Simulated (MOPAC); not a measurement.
**C2HF5 (pentafluoroethane) at RM1**

What is the adiabatic ionisation energy of C2HF5 (pentafluoroethane) at RM1? 

Program for the calculation: MOPAC 23.2.5.

2 further runs of the same task are left out: 1 that didn't finish, 1 set aside as unsound or not needed.

**The experiment to reproduce.**

CRC Handbook of Chemistry and Physics quotes, for the gas at 298.15 K: heat of formation -263 kcal/mol.

The runs below are set against these values where they give the same quantity.

## (1) Starting point

C2HF5: 8 atoms, total charge 0, spin state singlet. SMILES: `FC(F)C(F)(F)F`. All atoms were displaced at random from a relaxed shape. The run starts from this shape.

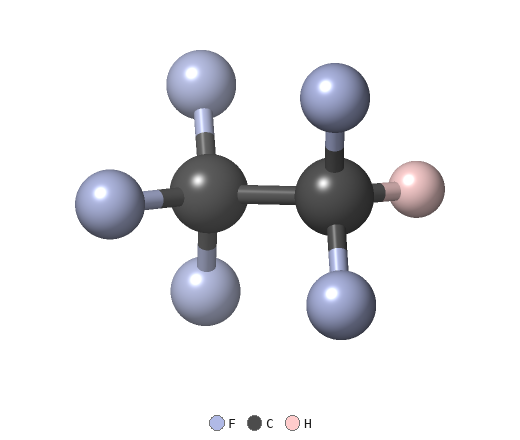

Viewed from a chosen angle; fluorine light blue, carbon dark grey, hydrogen pink.

## (2) A structure relaxation at RM1

Input file calc.mop:

```
RM1 DISP GRADIENTS GNORM=0.02 CYCLES=300 BONDS THREADS=1 AUX(PRECISION=6)
job C2HF5

F      1.113195 +1    -0.551811 +1     1.231900 +1
C      0.192179 +1    -0.713432 +1     0.265690 +1
F     -0.907025 +1    -1.271604 +1     0.795916 +1
C     -0.165322 +1     0.666067 +1    -0.281232 +1
F      0.933361 +1     1.236838 +1    -0.827774 +1
F     -0.672886 +1     1.453020 +1     0.641068 +1
F     -1.082301 +1     0.543109 +1    -1.280629 +1
H      0.595722 +1    -1.369419 +1    -0.510925 +1
```

Started as:

```sh
$ mopac calc.mop
```

calc.out:

```text
MOPAC v23.2.5
RM1 CALCULATION RESULTS
[...]
 *  GNORM      - EXIT WHEN GRADIENT NORM DROPS BELOW 0.020
[...]
           Empirical Formula: C2 H F5  =     8 atoms
      MOLECULAR POINT GROUP   :   Cs
[...]
 CYCLE:     1 TIME:   0.008 TIME LEFT:  2.00D  GRAD.:   111.422 HEAT: -256.5127
[...]
 CYCLE:    46 TIME:   0.000 TIME LEFT:  2.00D  GRAD.:     0.034 HEAT: -262.5986
[...]
     SCF FIELD WAS ACHIEVED
[...]
                              SUM =       -262.59858 KCAL/MOL = FINAL HEAT OF FORMATION
          TOTAL ENERGY            =      -2703.23731 EV
          ELECTRONIC ENERGY       =      -7667.60492 EV
          CORE-CORE REPULSION     =       4964.36761 EV
          COSMO AREA              =        111.97 SQUARE ANGSTROMS
          COSMO VOLUME            =         99.53 CUBIC ANGSTROMS
          GRADIENT NORM           =          0.03420          =       0.01209 PER ATOM
          IONIZATION POTENTIAL    =         13.294312 EV
          HOMO LUMO ENERGIES (EV) =        -13.294  0.155
          NO. OF FILLED LEVELS    =         22
          MOLECULAR WEIGHT        =        120.0219         POINT GROUP:  Cs
[...]
                             CARTESIAN COORDINATES
   1    F        1.084335523    -0.615406390     1.280615289
   2    C        0.216599784    -0.777571420     0.273542233
   3    F       -0.872044863    -1.308179168     0.845328503
   4    C       -0.167591172     0.677284040    -0.316315724
   5    F        0.893338079     1.291714646    -0.848733190
   6    F       -0.667146240     1.506029032     0.602162600
   7    F       -1.079555045     0.591562482    -1.289679364
   8    H        0.629601337    -1.430588303    -0.543750165
           Empirical Formula: C2 H F5  =     8 atoms
      MOLECULAR POINT GROUP   :   Cs
[...]
              NET ATOMIC CHARGES AND DIPOLE CONTRIBUTIONS
  ATOM NO.   TYPE          CHARGE      No. of ELECS.   s-Pop       p-Pop
    1          F          -0.189667        7.1897     1.91591     5.27375
    2          C           0.332998        3.6670     1.18833     2.47867
    3          F          -0.189709        7.1897     1.91594     5.27377
    4          C           0.509009        3.4910     1.17670     2.31429
    5          F          -0.201173        7.2012     1.91638     5.28479
    6          F          -0.190664        7.1907     1.91573     5.27493
    7          F          -0.201202        7.2012     1.91637     5.28483
    8          H           0.130407        0.8696     0.86959
 DIPOLE           X         Y         Z       TOTAL
 POINT-CHG.     0.929    -1.930    -1.098     2.407
 HYBRID        -0.092     0.235     0.040     0.256
 SUM            0.837    -1.695    -1.058     2.166
[...]
 * JOB ENDED NORMALLY *
[...]
```

Wall time 0.14 s (1 thread of Arm Neoverse N1, shared host).

Step by step:

```
step  energy from the first frame kept (eV)  largest force (eV/Å)
   0                                 0.0000                3.1980
   2                                -0.1820                0.7853
   4                                -0.2188                2.0784
   6                                -0.2545                0.6943
   8                                -0.2599                0.4713
  10                                -0.2631                0.2949
  12                                -0.2638                0.0659
  14                                -0.2639                0.0053
  16                                -0.2639                0.0048
  18                                -0.2639                0.0017
  20                                -0.2639                0.0012
  22                                -0.2639                0.0012
  24                                -0.2639                0.0027
  26                                -0.2639                0.0202
  28                                -0.2639                0.0076
  30                                -0.2639                0.0077
  32                                -0.2639                0.0008
  34                                -0.2639                0.0015
  36                                -0.2638                0.0381
  38                                -0.2639                0.0082
  40                                -0.2639                0.0015
  42                                -0.2639                0.0104
  44                                -0.2639                0.0035
  45                                -0.2639                0.0008
```

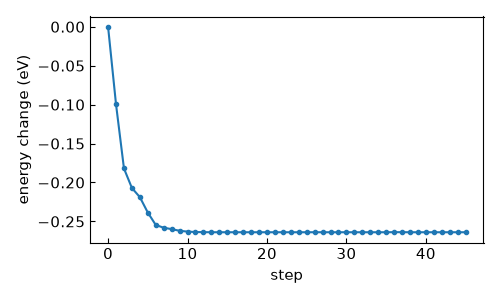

Energy along the run.

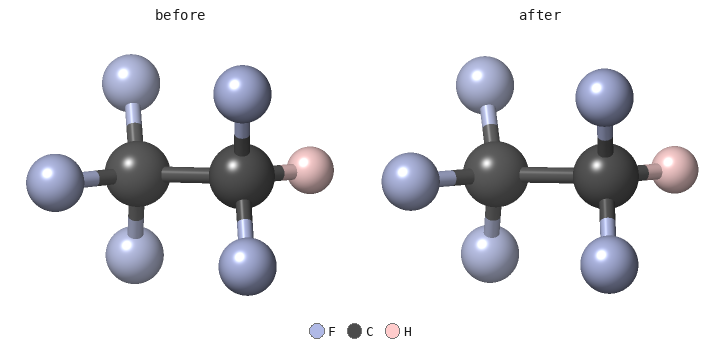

Before and after, at one scale.

After the run. Bond lengths: F1–C2 1.339 Å, C2–F3 1.339 Å, C2–C4 1.616 Å, C4–F5 1.337 Å, C4–F6 1.334 Å, C4–F7 1.337 Å, C2–H8 1.125 Å. Some angles: F1–C2–F3 104.7°, F1–C2–C4 108.6°, F3–C2–C4 108.6°, C2–C4–F5 111.7°, C2–C4–F6 113.4°, C2–C4–F7 111.7°, F5–C4–F6 106.6°, F5–C4–F7 106.3°, F6–C4–F7 106.6°, F1–C2–H8 112.3°.

## (3) The doublet cation: a structure relaxation at RM1

Input file input.mop:

```
RM1 UHF DISP DOUBLET GNORM=0.05 CYCLES=300 CHARGE=1 THREADS=1 AUX(PRECISION=6)
RM1 optimise

F 1.084336 1 -0.615406 1 1.280615 1
C 0.216600 1 -0.777571 1 0.273542 1
F -0.872045 1 -1.308179 1 0.845329 1
C -0.167591 1 0.677284 1 -0.316316 1
F 0.893338 1 1.291715 1 -0.848733 1
F -0.667146 1 1.506029 1 0.602163 1
F -1.079555 1 0.591562 1 -1.289679 1
H 0.629601 1 -1.430588 1 -0.543750 1
```

Started as:

```sh
$ mopac input.mop
```

input.out (excerpt; [...] marks lines left out):

```text
MOPAC v23.2.5
RM1 CALCULATION RESULTS
[...]
 *  GNORM      - EXIT WHEN GRADIENT NORM DROPS BELOW 0.050
[...]
           Empirical Formula: C2 H F5  =     8 atoms
      MOLECULAR POINT GROUP   :   Cs
[...]
 CYCLE:     1 TIME:   0.016 TIME LEFT:  2.00D  GRAD.:   229.426 HEAT:  37.93864
[...]
 CYCLE:    40 TIME:   0.000 TIME LEFT:  2.00D  GRAD.:     0.037 HEAT: -3.973106
[...]
     SCF FIELD WAS ACHIEVED
[...]
                              SUM =         -3.97311 KCAL/MOL = FINAL HEAT OF FORMATION
          TOTAL ENERGY            =      -2692.02225 EV
          ELECTRONIC ENERGY       =      -7395.32511 EV
          CORE-CORE REPULSION     =       4703.30287 EV
          COSMO AREA              =        119.81 SQUARE ANGSTROMS
          COSMO VOLUME            =        108.04 CUBIC ANGSTROMS
          GRADIENT NORM           =          0.03726          =       0.01317 PER ATOM
          IONIZATION POTENTIAL    =         16.578122 EV
          ALPHA SOMO LUMO (EV)    =        -16.578 -8.994
          BETA  SOMO LUMO (EV)    =        -21.888 -8.975
          NO. OF ALPHA ELECTRONS  =         22
          NO. OF BETA  ELECTRONS  =         21
          MOLECULAR WEIGHT        =        120.0219         POINT GROUP:  Cs
[...]
                             CARTESIAN COORDINATES
[...]
              NET ATOMIC CHARGES AND DIPOLE CONTRIBUTIONS
  ATOM NO.   TYPE          CHARGE      No. of ELECS.   s-Pop       p-Pop
    1          F          -0.029697        7.0297     1.90337     5.12633
    2          C           0.665924        3.3341     1.25835     2.07573
    3          F          -0.029770        7.0298     1.90341     5.12636
    4          C           0.413441        3.5866     1.23211     2.35445
    5          F          -0.106297        7.1063     1.90802     5.19828
    6          F          -0.096403        7.0964     1.90754     5.18887
    7          F          -0.106603        7.1066     1.90803     5.19857
    8          H           0.289405        0.7106     0.71060
 DIPOLE           X         Y         Z       TOTAL
 POINT-CHG.     2.348    -6.529    -0.068     6.938
 HYBRID        -0.254     0.664     0.069     0.714
 SUM            2.094    -5.865     0.002     6.228
[...]
                    (S**2)  =    0.753003
[...]
 * JOB ENDED NORMALLY *
[...]
```

Run time: 0.18 s. Hardware: 1 thread of Arm Neoverse N1, shared host.

Steps, from the record of the run:

```
step  energy from the first frame kept (eV)  largest force (eV/Å)
   0                                 0.0000                6.7854
   2                                -1.2982                4.7532
   4                                -1.5805                3.4366
   6                                -1.6933                1.5446
   8                                -1.7394                1.0762
  10                                -1.7737                0.2639
  12                                -1.8071                0.5545
  14                                -1.8161                0.1178
  16                                -1.8167                0.0290
  18                                -1.8169                0.0281
  20                                -1.8172                0.0454
  22                                -1.8173                0.0094
  24                                -1.8173                0.0103
  26                                -1.8174                0.0076
  28                                -1.8174                0.0117
  30                                -1.8174                0.0031
  32                                -1.8175                0.0023
  34                                -1.8175                0.0020
  36                                -1.8175                0.0034
  38                                -1.8175                0.0011
  39                                -1.8175                0.0009
```

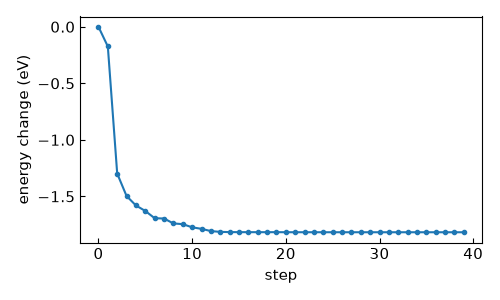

Energy along the run.

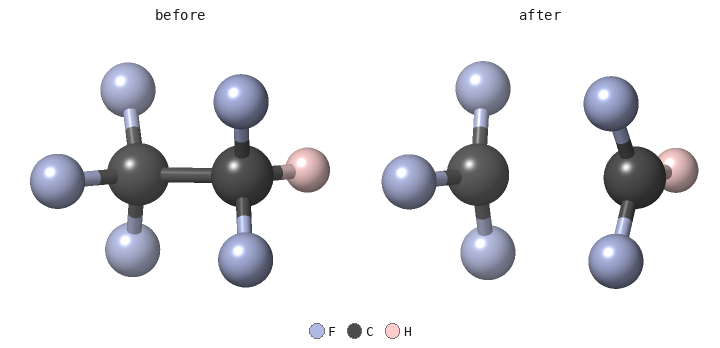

Before and after, at one scale.

After the run. Bond lengths: F1–C2 1.287 Å, C2–F3 1.287 Å, C4–F5 1.302 Å, C4–F6 1.300 Å, C4–F7 1.302 Å, C2–H8 1.132 Å. Angles: F1–C2–F3 110.4°, F5–C4–F6 115.5°, F5–C4–F7 115.1°, F6–C4–F7 115.4°, F1–C2–H8 124.6°, F3–C2–H8 124.6°. A long bond or contact: C2–C4 2.458 Å.

## (4) What came out

Level: RM1.

```
                                                               quantity            value
                                    run 1, RM1: total energy at the end     -99.34214 Eh
                                              run 1, RM1: dipole moment           2.17 D
                                                run 1, RM1: HOMO energy        -13.29 eV
                                                run 1, RM1: LUMO energy          0.15 eV
                                              run 1, RM1: HOMO–LUMO gap         13.45 eV
                                          run 1, RM1: heat of formation  -262.6 kcal/mol
                                doublet cation: total energy at the end     -98.92999 Eh
                             doublet cation: HOMO energy (over α and β)        -16.58 eV
                             doublet cation: LUMO energy (over α and β)         -8.99 eV
                                      doublet cation: heat of formation    -4.0 kcal/mol
                                                   doublet cation: ⟨S²⟩            0.753
adiabatic ionisation energy (to the doublet cation, no zero-point term)        11.215 eV
```

The adiabatic ionisation energy (to the doublet cation, no zero-point term) is 11.22 eV (1082 kJ/mol). The second species lost a bond as it relaxed, so this leads to another structure. The optimisation (run 1, RM1) took 45 steps and changed the energy by -0.264 eV. The measured heat of formation at 298 K is -263.0 kcal/mol (CRC Handbook of Chemistry and Physics); the method is off by +0.4 kcal/mol. The optimisation (doublet cation) took 39 steps and changed the energy by -1.817 eV. Bonds broke or formed on the way.
